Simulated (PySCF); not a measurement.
# tert-pentyl-alcohol (C₅H₁₂O): electronic excitations at several levels of theory

Aim: compute the electronic excitations of tert-pentyl-alcohol (C₅H₁₂O) (`CCC(C)(C)O`) at several levels, and see how far they spread and what each costs.

The runs use PySCF 2.14.0, with density-fitted response routines of our own; the level of theory stands in each step. All values are computed, except where a source is named. Atoms count from 0, in the outputs and in this text.

**What was measured.**

Muller, Mokrushina, Arlt, J. Chem. Eng. Data 57 (2012) 1231, supporting information reports: dipole moment (phase not stated) 1.7 D.

How close the calculation comes is told below.

### Step 1. The starting structure

18 atoms, charge 0, multiplicity 1; geometry from: MMFF94s. The atoms were then displaced at random by about 0.03 Å, so the start is not that level's minimum.

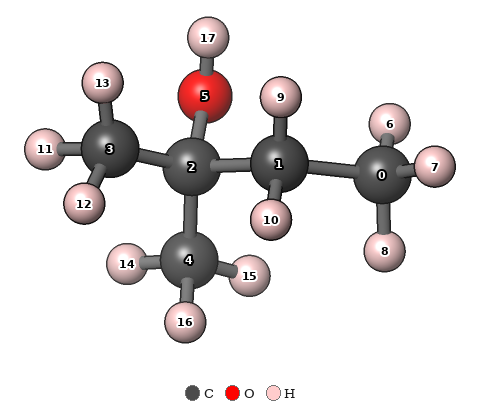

As it starts; carbon dark grey, oxygen red, hydrogen pink, atoms numbered.

### Step 2. Relaxing the molecule at PBE0-D3(BJ)/def2-SVP

What the job is given:

```
{"job": {"xc": "PBE0", "basis": "def2-SVP", "d3": "d3bj", "grid": 1, "shake": 0.03, "kind": "geom"}, "charge": 0, "multiplicity": 1}
C      2.020010    -0.664940     0.452190
C      0.970010     0.350370    -0.254540
C     -0.551870    -0.073320    -0.198820
C     -1.262910     0.926640    -0.967790
C     -1.003900    -0.187640     1.235770
O     -0.652970    -1.341630    -0.777080
H      1.900090    -1.610570     0.044500
H      3.034410    -0.236150     0.260320
H      1.786630    -0.603420     1.578250
H      1.279640     0.421760    -1.271770
H      1.081180     1.357230     0.207910
H     -2.391980     0.597790    -0.945810
H     -1.399300     1.957970    -0.560010
H     -1.098140     0.980050    -1.984870
H     -2.074190    -0.458110     1.288610
H     -0.486490    -0.924070     1.838340
H     -0.853960     0.807430     1.802830
H     -0.352560    -1.282480    -1.670300
```

Command:

```
OMP_NUM_THREADS=1 python probes_run.py task.json out
```

One launch serves the whole session: the jobs run in the order shown.

The program printed:

```text
step   0  E = -272.44222232  max force = 0.113329
step   1  E = -272.47232606  max force = 0.035306
step   2  E = -272.47614517  max force = 0.005052
step   3  E = -272.47644269  max force = 0.001848
step   4  E = -272.47648513  max force = 0.000601
step   5  E = -272.47650889  max force = 0.000685
step   6  E = -272.47653532  max force = 0.001383
step   7  E = -272.47654710  max force = 0.001117
step   8  E = -272.47655223  max force = 0.000387
optimisation converged
```

Run time: 1.9 min. Hardware: 1 thread of Arm Neoverse N1, shared host; peak memory 0.57 GiB.

The steps of the relaxation:

```
step  energy from step 0 (eV)  largest force component (eV/Å)
   0                   0.0000                          5.8276
   1                  -0.8192                          1.8155
   2                  -0.9231                          0.2598
   3                  -0.9312                          0.0950
   4                  -0.9323                          0.0309
   5                  -0.9330                          0.0352
   6                  -0.9337                          0.0711
   7                  -0.9340                          0.0574
   8                  -0.9342                          0.0199
```

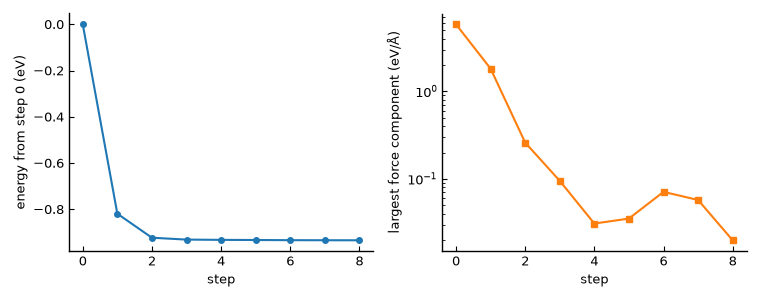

Energy and force, step by step.

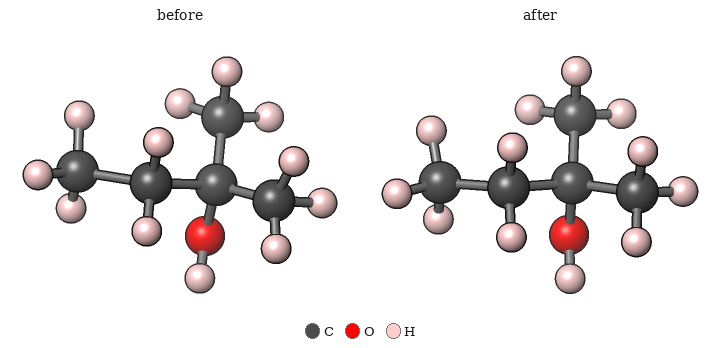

The geometry before (left) and after (right).

Close pairs (by a distance rule), those that changed most:

```
  bond  before (Å)  after (Å)  change (Å)
 C0–C1       1.623      1.519      -0.103
 C2–C3       1.448      1.527      +0.079
C3–H11       1.176      1.100      -0.076
C3–H13       1.032      1.103      +0.071
 C0–H6       1.037      1.100      +0.063
C4–H16       1.155      1.100      -0.055
 C0–H8       1.152      1.101      -0.051
 C1–C2       1.581      1.538      -0.042
```

The end geometry stands in the next job.

```
                         at the end point                value
  point group (found at 0.08 Å tolerance)                   C1
rotational constants (GHz, main isotopes)  4.566, 2.619, 2.545
                        dipole moment (D)                 1.44
```

### Step 3. Ultraviolet spectrum: HF/def2-SVPD

What the job is given:

```
{"job": {"kind": "uv", "xc": "HF", "basis": "def2-SVPD", "ip": true}, "charge": 0, "multiplicity": 1}
C      1.947620    -0.701016     0.267199
C      0.980738     0.326297    -0.296648
C     -0.507081    -0.031590    -0.138378
C     -1.368150     1.039482    -0.803429
C     -0.901781    -0.191741     1.322475
O     -0.766998    -1.292039    -0.739723
H      1.707298    -1.702396    -0.119933
H      2.985662    -0.462613    -0.008763
H      1.903110    -0.749089     1.365814
H      1.173714     0.453771    -1.378294
H      1.160488     1.317012     0.154895
H     -2.431798     0.767123    -0.735318
H     -1.227634     2.023666    -0.330714
H     -1.107613     1.142599    -1.870413
H     -1.971017    -0.438617     1.394338
H     -0.337681    -1.010284     1.790557
H     -0.714396     0.734477     1.885515
H     -0.580775    -1.208127    -1.681446
```

Level: TDDFT HF/def2-SVPD, vertical, gas phase, core orbitals frozen in the response.

The program printed:

```text
final grid: 131712 points
cycle   1  E = -270.9098297083  dE =  8.999e-01  |g| = 5.918e-01  |ddm| = 8.197e+00
cycle   2  E = -270.9890406724  dE = -7.921e-02  |g| = 3.004e-01  |ddm| = 1.803e+00
cycle   3  E = -271.0064563494  dE = -1.742e-02  |g| = 7.720e-02  |ddm| = 1.206e+00
cycle   4  E = -271.0081305437  dE = -1.674e-03  |g| = 9.761e-03  |ddm| = 3.047e-01
cycle   5  E = -271.0081642724  dE = -3.373e-05  |g| = 2.896e-03  |ddm| = 5.767e-02
cycle   6  E = -271.0081671673  dE = -2.895e-06  |g| = 8.623e-04  |ddm| = 1.747e-02
cycle   7  E = -271.0081674850  dE = -3.177e-07  |g| = 2.094e-04  |ddm| = 3.678e-03
cycle   8  E = -271.0081675110  dE = -2.604e-08  |g| = 5.961e-05  |ddm| = 8.647e-04
cycle   9  E = -271.0081675128  dE = -1.825e-09  |g| = 1.500e-05  |ddm| = 2.290e-04
cycle  10  E = -271.0081675129  dE = -1.140e-10  |g| = 4.031e-06  |ddm| = 1.056e-04
converged SCF energy = -271.0081675129

Static polarisability (au): isotropic 63.568, principal 59.761 63.211 67.732

Singlet excitations
state   eV       nm        f      main configurations
  1   8.7297    142.0   0.01140   H->L 0.46, H->L+2 0.20
  2  10.0987    122.8   0.04824   H-1->L 0.48, H->L 0.16
  3  10.3044    120.3   0.02941   H-1->L 0.23, H->L 0.19, H->L+2 0.15
  4  10.3875    119.4   0.00648   H-2->L 0.50
  5  10.6498    116.4   0.00676   H->L+3 0.28, H->L+5 0.22, H->L+1 0.20
  6  10.6835    116.1   0.15821   H->L+1 0.50, H->L+3 0.16
  7  10.9463    113.3   0.01228   H-1->L+2 0.22, H-3->L 0.12
  8  11.0348    112.4   0.02559   H-1->L+1 0.20, H-4->L 0.18, H-1->L+3 0.10
  9  11.1102    111.6   0.14415   H-1->L+1 0.21, H-2->L+1 0.12, H->L+5 0.08
 10  11.1525    111.2   0.02121   H->L+5 0.17, H->L+4 0.11, H->L+6 0.11

Triplet excitations (Tamm-Dancoff, eV): 8.2898 9.4928 9.7333 9.9000
Vertical ionisation energy (delta-SCF) = 10.9310 eV
```

Wall time 66 s (1 thread of Arm Neoverse N1, shared host); peak memory 0.78 GiB.

The orbitals next to the gap, with their largest atomic shares:

```
orbital      eV                       atoms
 HOMO−3  -13.59   O5 28 %, C3 15 %, C0 13 %
 HOMO−2  -13.06  C1 24 %, C0 23 %, H10 13 %
 HOMO−1  -12.40   C2 20 %, C4 18 %, C1 11 %
   HOMO  -11.66   O5 33 %, C2 19 %, C1 17 %
   LUMO    2.52    C3 13 %, O5 12 %, C1 9 %
 LUMO+1    3.25   C0 21 %, C3 13 %, H7 10 %
 LUMO+2    3.43  O5 26 %, C4 14 %, H17 13 %
```

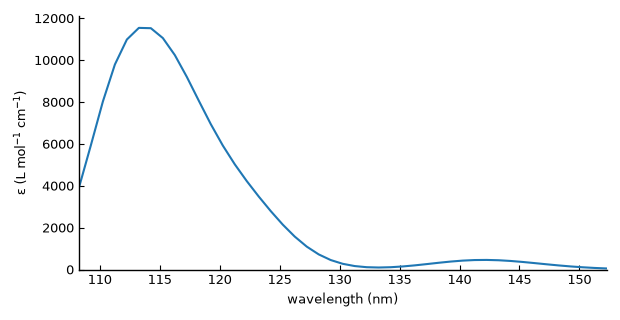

Absorption spectrum: each of the 10 states is a Gaussian band of 0.4 eV half-width at 1/e. Beyond the last state computed it falls off for lack of states.

Ground-state properties from the same run:

```
           property  computed  measured
  dipole moment (D)      1.69      1.70
polarisability (Å³)      9.42         –
 HOMO–LUMO gap (eV)     14.18         –
      −ε(HOMO) (eV)     11.66         –
```

Measured: unstated (gas or solution; conformer average); Muller, Mokrushina, Arlt, J. Chem. Eng. Data 57 (2012) 1231, supporting information.

### Step 4. TDDFT and polarisability: LDA/def2-SVPD

Same as in step 3 but for these lines:

```diff
@@ -1,2 +1,2 @@
-{"job": {"kind": "uv", "xc": "HF", "basis": "def2-SVPD", "ip": true}, "charge": 0, "multiplicity": 1}
+{"job": {"kind": "uv", "xc": "LDA", "basis": "def2-SVPD", "ip": true}, "charge": 0, "multiplicity": 1}
 C      1.947620    -0.701016     0.267199
```

With the program's defaults for keys left out, this is: TDDFT LDA/def2-SVPD, vertical, gas phase, core orbitals frozen in the response.

The program printed:

```text
coarse grid: 13960 points
cycle   1  E = -270.1417546784  dE =  2.559e-01  |g| = 8.781e-01  |ddm| = 1.218e+01
cycle   2  E = -269.6341241066  dE =  5.076e-01  |g| = 1.749e+00  |ddm| = 4.932e+00
cycle   3  E = -270.3117772770  dE = -6.777e-01  |g| = 2.490e-01  |ddm| = 3.425e+00
cycle   4  E = -270.3242848090  dE = -1.251e-02  |g| = 6.970e-02  |ddm| = 6.130e-01
cycle   5  E = -270.3252879383  dE = -1.003e-03  |g| = 1.944e-02  |ddm| = 2.036e-01
cycle   6  E = -270.3253669391  dE = -7.900e-05  |g| = 7.925e-03  |ddm| = 6.233e-02
cycle   7  E = -270.3253806412  dE = -1.370e-05  |g| = 1.065e-03  |ddm| = 1.570e-02
cycle   8  E = -270.3253809061  dE = -2.648e-07  |g| = 2.690e-04  |ddm| = 3.926e-03
final grid: 131712 points
cycle   9  E = -270.4004856086  dE = -9.794e-05  |g| = 5.641e-03  |ddm| = 9.405e-01
cycle  10  E = -270.4004740921  dE =  1.152e-05  |g| = 8.753e-03  |ddm| = 5.982e-02
cycle  11  E = -270.4004941949  dE = -2.010e-05  |g| = 7.353e-04  |ddm| = 2.721e-02
cycle  12  E = -270.4004943190  dE = -1.241e-07  |g| = 3.138e-04  |ddm| = 3.295e-03
cycle  13  E = -270.4004943403  dE = -2.125e-08  |g| = 8.965e-05  |ddm| = 6.780e-04
cycle  14  E = -270.4004943417  dE = -1.467e-09  |g| = 3.579e-05  |ddm| = 2.143e-04
cycle  15  E = -270.4004943420  dE = -2.342e-10  |g| = 8.906e-06  |ddm| = 6.097e-05
converged SCF energy = -270.4004943420

Static polarisability (au): isotropic 72.195, principal 67.144 71.279 78.163

Singlet excitations
state   eV       nm        f      main configurations
  1   5.9863    207.1   0.01376   H->L 1.00
  2   6.9626    178.1   0.00064   H->L+1 0.99
  3   7.0699    175.4   0.00355   H->L+2 0.98
  4   7.1884    172.5   0.03632   H-1->L 0.98
  5   7.3826    167.9   0.01251   H->L+3 0.98
  6   7.5730    163.7   0.00686   H-2->L 0.98
  7   7.5924    163.3   0.00368   H->L+4 0.97
  8   7.8803    157.3   0.00347   H-3->L 0.95
  9   7.9144    156.7   0.02634   H->L+5 0.95
 10   8.1295    152.5   0.03293   H->L+6 0.99

Triplet excitations (Tamm-Dancoff, eV): 5.8566 6.8926 6.9815 7.0359
Vertical ionisation energy (delta-SCF) = 9.7187 eV
```

Run time: 2.5 min. Hardware: 1 thread of Arm Neoverse N1, shared host; peak memory 0.64 GiB.

In short: HOMO -6.35 eV, LUMO -0.42 eV; lowest singlet 5.99 eV.

### Step 5. TDDFT and polarisability: PBE/def2-SVPD

Same as in step 4 but for these lines:

```diff
@@ -1,2 +1,2 @@
-{"job": {"kind": "uv", "xc": "LDA", "basis": "def2-SVPD", "ip": true}, "charge": 0, "multiplicity": 1}
+{"job": {"kind": "uv", "xc": "PBE", "basis": "def2-SVPD", "ip": true}, "charge": 0, "multiplicity": 1}
 C      1.947620    -0.701016     0.267199
```

Method: TDDFT PBE/def2-SVPD, vertical, gas phase, core orbitals frozen in the response.

The program printed:

```text
coarse grid: 13960 points
cycle   1  E = -272.2089338148  dE =  2.508e-01  |g| = 8.482e-01  |ddm| = 1.232e+01
cycle   2  E = -271.7500969407  dE =  4.588e-01  |g| = 1.670e+00  |ddm| = 5.646e+00
cycle   3  E = -272.3663659510  dE = -6.163e-01  |g| = 2.351e-01  |ddm| = 3.643e+00
cycle   4  E = -272.3776989172  dE = -1.133e-02  |g| = 6.604e-02  |ddm| = 5.805e-01
cycle   5  E = -272.3786292027  dE = -9.303e-04  |g| = 1.747e-02  |ddm| = 2.089e-01
cycle   6  E = -272.3786914204  dE = -6.222e-05  |g| = 7.498e-03  |ddm| = 5.677e-02
cycle   7  E = -272.3787040886  dE = -1.267e-05  |g| = 8.863e-04  |ddm| = 1.627e-02
cycle   8  E = -272.3787042721  dE = -1.835e-07  |g| = 2.504e-04  |ddm| = 3.286e-03
final grid: 131712 points
cycle   9  E = -272.4424616887  dE = -6.796e-05  |g| = 1.741e-02  |ddm| = 7.282e-01
cycle  10  E = -272.4423070690  dE =  1.546e-04  |g| = 3.147e-02  |ddm| = 1.578e-01
cycle  11  E = -272.4425320544  dE = -2.250e-04  |g| = 3.279e-03  |ddm| = 7.161e-02
cycle  12  E = -272.4425342375  dE = -2.183e-06  |g| = 5.906e-04  |ddm| = 6.644e-03
cycle  13  E = -272.4425343144  dE = -7.690e-08  |g| = 1.550e-04  |ddm| = 1.899e-03
cycle  14  E = -272.4425343196  dE = -5.202e-09  |g| = 5.198e-05  |ddm| = 4.179e-04
cycle  15  E = -272.4425343202  dE = -6.157e-10  |g| = 9.969e-06  |ddm| = 1.973e-04
converged SCF energy = -272.4425343202

Static polarisability (au): isotropic 71.048, principal 66.226 70.109 76.809

Singlet excitations
state   eV       nm        f      main configurations
  1   5.9525    208.3   0.01432   H->L 1.00
  2   6.8846    180.1   0.00051   H->L+1 0.99
  3   6.9695    177.9   0.00385   H->L+2 0.99
  4   7.2215    171.7   0.03068   H-1->L 0.91, H->L+3 0.09
  5   7.2704    170.5   0.01577   H->L+3 0.90, H-1->L 0.09
  6   7.5389    164.5   0.00389   H->L+4 0.99
  7   7.6853    161.3   0.00733   H-2->L 1.00
  8   7.7965    159.0   0.02424   H->L+5 0.99
  9   7.9159    156.6   0.00194   H-3->L 0.99
 10   8.0661    153.7   0.03204   H->L+6 0.99

Triplet excitations (Tamm-Dancoff, eV): 5.8035 6.7971 6.8672 7.0507
Vertical ionisation energy (delta-SCF) = 9.5477 eV
```

It took 2.4 min on 1 thread of Arm Neoverse N1, shared host; peak memory 0.71 GiB.

Key values: HOMO -6.20 eV, LUMO -0.30 eV; lowest singlet 5.95 eV.

[end of part 1 of 2]
